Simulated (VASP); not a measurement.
# Electronic density of states of Nb₃Sn

Nb₃Sn in the cubic space group Pm3̄n, with a = 5.250 Å. Calculated in VASP with the PBEsol functional (6 × 6 × 6 k-points). The cell was relaxed with PBEsol. Zero is the Fermi level.

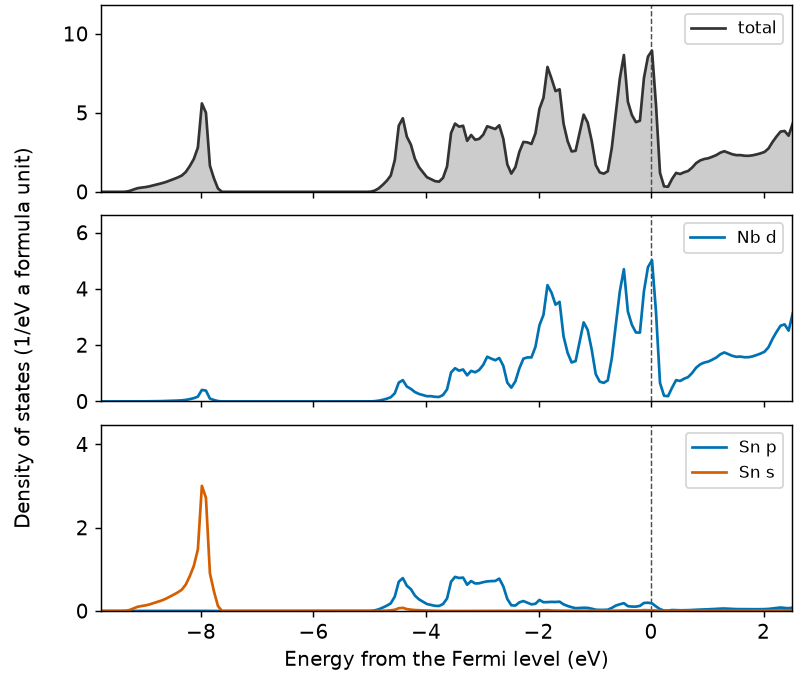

The density of states at the Fermi level is 8.9 per eV and formula unit; within 0.3 eV of it the states are mostly Nb d (about 55 %). That is more than the 4.8 that the 2 eV below average. The filled states reach without a break from zero down to about −4.9 eV and hold 17 electrons a formula unit; taken together they are mainly Nb d (about 45 %). The next group, from −9.3 to −7.7 eV, holds 2 electrons: mainly Sn s (about 50 %). The run's other 34 electrons a formula unit lie deeper. Shares are parts of the total, and like the curves by orbital they count only what lies inside spheres round the atoms. The run leaves out spin–orbit coupling, which for Sn splits and shifts bands noticeably.

Cost of the run (VASP, SCF and DOS, PBEsol, Nb3Sn, 8 atoms, k-mesh 6×6×6, cutoff 400 eV): 50 s of wall time on 4 MPI ranks of AMD EPYC 7R32 (Zen 2), shared host.
